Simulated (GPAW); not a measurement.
# PbF2 (Fluorocronite): what the settings do to the optical spectrum, part 2 of 2

Settings are changed, step by step, from a base run on PbF2 (Fluorocronite). The cell comes from an older database entry, whose edges can differ from later determinations, mostly by under a per cent.

GPAW 26.7.0; DFT, PBE, plane-wave PAW (GPAW data sets), scalar-relativistic, RPA, optical limit.

So far. Step 6 (Scissors of 1.2 eV): ε∞ goes from 3.19 to 2.93 and the main peak goes from 8.03 to 9.23 eV, at about the same cost with the bands' step included (this step alone took 16 s, against 16 s).

The database entry behind the starting cell differs from later determinations by our own check (0.1 to 0.3 % short, probably kX units), so it need not match the best structure at ambient conditions.

### 7. Scissors of 1.6 eV (continued)

The Im ε has structure finer than the step of the table below, so its rows give means over 1 eV, whole bins alone (the curve runs from 0 to 14.0 eV). Peaks (eV: height): base run 5.7: 3.70, 6.9: 4.36, 8.0: 5.62, 9.5: 3.63; scissors of 1.6 eV 7.3: 3.74, 8.5: 4.38, 9.6: 5.70, 11.0: 3.62.

The runs together. Im ε against photon energy; means over each step:

```csv
photon energy (eV),base run,scissors of 1.6 eV
1,0.0116,0.00602
2,0.0272,0.0132
3,0.0571,0.0234
4,0.173,0.0413
5,1.77,0.0848
6,2.95,0.432
7,3.69,2.85
8,4.15,2.99
9,2.48,3.87
10,2.21,3.52
11,1.19,2.79
12,0.640,1.54
13,0.741,1.00
```

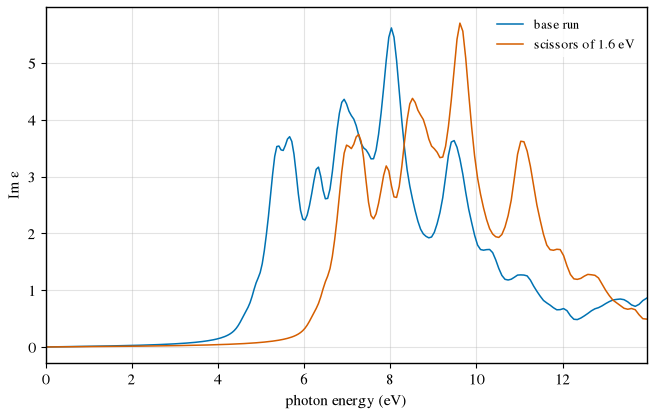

Im ε, plotted against photon energy.

ε∞ goes from 3.19 to 2.86 and the main peak goes from 8.03 to 9.63 eV, at about the same cost with the bands' step included (this step alone took 17 s, against 16 s).

### 8. Scissors of 2 eV

df.py reads:

```python
from gpaw.response.df import DielectricFunction

df = DielectricFunction('full.gpw', frequencies={'type': 'nonlinear', 'domega0': 0.03, 'omega2': 8},
                        ecut=50,
                        eta=0.15,
                        nbands=53,
                        eshift=2.0,
                        txt='df.txt')
for direction in ['x']:
    df.get_dielectric_function(xc='RPA', direction=direction, filename=f'df_{direction}.csv')
```

Command:

```console
$ OMP_NUM_THREADS=1 python df.py
```

Numbers of over 12 decimals in the logs are rounded to 6 here.

What it wrote:

```text
Using integrator: PointIntegrator
NonLinearFrequencyDescriptor(from 0.000 to 68.379 eV, 503 points)
Nonperiodic BCs:  [False False False]
Using integrator: PointIntegrator
NonLinearFrequencyDescriptor(from 0.000 to 68.379 eV, 503 points)
Nonperiodic BCs:  [False False False]

Calculating chi0 body with:
    Ground state adapter containing:
    Number of spins: 1
    Number of kpoints: 729
    Number of irreducible kpoints: 35
    Number of completely occupied states: 14
    Number of partially occupied states: 14

    Linear response parametrization:
    q_c: [0.0, 0.0, 0.0]
[...]
Calculating chi0 optical extensions with:
    Ground state adapter containing:
    Number of spins: 1
    Number of kpoints: 729
    Number of irreducible kpoints: 35
    Number of completely occupied states: 14
    Number of partially occupied states: 14

    Linear response parametrization:
    Number of frequency points: 503
    Planewave cutoff: 50.0
    Number of bands: 53
    Number of planewaves: 51
    Broadening (eta): 0.15
Integrating chi0 head and wings.

Symmetries of q_c:
    Direct symmetries (Uq -> q): 48
    Indirect symmetries (TUq -> q): 0
In total 48 allowed symmetries.

35 groups of equivalent kpoints. 95.198903% reduction.

Integral kind: spectral function wings
```

It took 18 s on 1 thread of Arm Neoverse V1, shared host; peak memory 0.29 GiB.

Read-outs, printed or worked out from the files:

```
electronic dielectric constant ε∞, mean over x, y and z (by symmetry where fewer were run) : 2.790
main peak of Im epsilon, first axis                                                        : 10.03 eV
```

The Im ε has structure finer than the step of the table below, so its rows give means over 1 eV, whole bins alone (the curve runs from 0 to 14.0 eV). Peaks (eV: height): base run 5.7: 3.70, 6.9: 4.36, 8.0: 5.62, 9.5: 3.63; scissors of 2 eV 7.7: 3.74, 9.0: 4.36, 10.0: 5.71, 11.5: 3.64.

The runs together. Table of Im ε by photon energy; means over each step:

```csv
photon energy (eV),base run,scissors of 2 eV
1,0.0116,0.00524
2,0.0272,0.0114
3,0.0571,0.0198
4,0.173,0.0335
5,1.77,0.0621
6,2.95,0.178
7,3.69,1.78
8,4.15,2.98
9,2.48,3.71
10,2.21,4.20
11,1.19,2.49
12,0.640,2.22
13,0.741,1.20
```

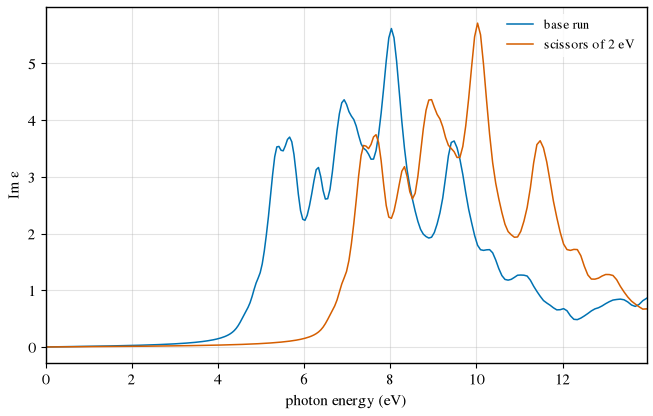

Im ε against photon energy.

ε∞ goes from 3.19 to 2.79 and the main peak goes from 8.03 to 10.0 eV, at about the same cost with the bands' step included (this step alone took 18 s, against 16 s).

### 9. The ladder

Times include the step that made the bands; memory is that of the last step alone.

Times are for 1 thread of Arm Neoverse V1, shared host. The series side by side:

```csv
no.,run,"electronic dielectric constant ε∞, mean over x, y and z (by symmetry where fewer were run)","main peak of Im epsilon, first axis (eV)",time,memory (GiB)
1,"dielectric function, RPA",3.186,8.027,1.8 min,0.29
2,scissors of 0.4 eV,3.091,8.427,1.8 min,0.29
3,scissors of 0.8 eV,3.005,8.828,1.8 min,0.29
4,scissors of 1.2 eV,2.927,9.228,1.8 min,0.29
5,scissors of 1.6 eV,2.856,9.628,1.8 min,0.29
6,scissors of 2 eV,2.790,10.03,1.8 min,0.29
```

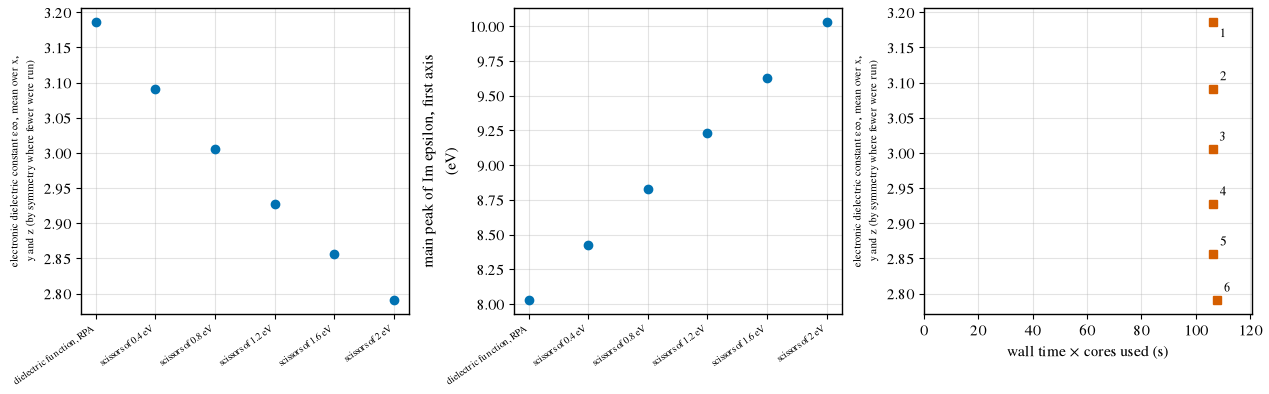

The series as plots; the last panel sets the first result against cost, with the runs numbered as in the table.

### 10. What came out

* electronic dielectric constant ε∞, mean over x, y and z (by symmetry where fewer were run) (RPA): 3.19
* main peak of Im epsilon, first axis: 8.03 eV

In words: ε∞ moves most in “scissors of 2 eV” (-12 %), “scissors of 1.6 eV” (-10 %) and “scissors of 1.2 eV” (-8 %). On the mesh the gap is 4.38 eV and the least direct gap 4.56 eV, so on this mesh the band edges lie at different points. Across the runs of step 9 the electronic dielectric constant ε∞, mean over x, y and z (by symmetry where fewer were run) runs from 2.79 (scissors of 2 eV) to 3.19 (dielectric function, RPA). Excitons and phonon-assisted transitions are missing; PBE gaps are as a rule too small, which pulls the onset down and ε∞ up, while the missing spin-orbit coupling works the other way with such heavy atoms. Spin-orbit coupling is left out although heavy atoms are present. The sum runs over mesh points, so small or evenly spaced maxima can still be ripples of the mesh. In this version of GPAW the matrix elements of the optical limit are incomplete, which can lower ε − 1 by up to a tenth where first-row anions or d states rule, and shift it by more in d metals.

[Machine, clock and banner lines and Python warnings are left out of the logs.]

[Logs are printed without paths, hosts, clocks, repeated set-up lines and the standing remarks that a program may print on its own settings, such as how far it seeks lower states.]

[Hosts, paths, dates, database ids (printed as entryN), source tags and the programs' standing remarks are cut or masked in the printed files.]
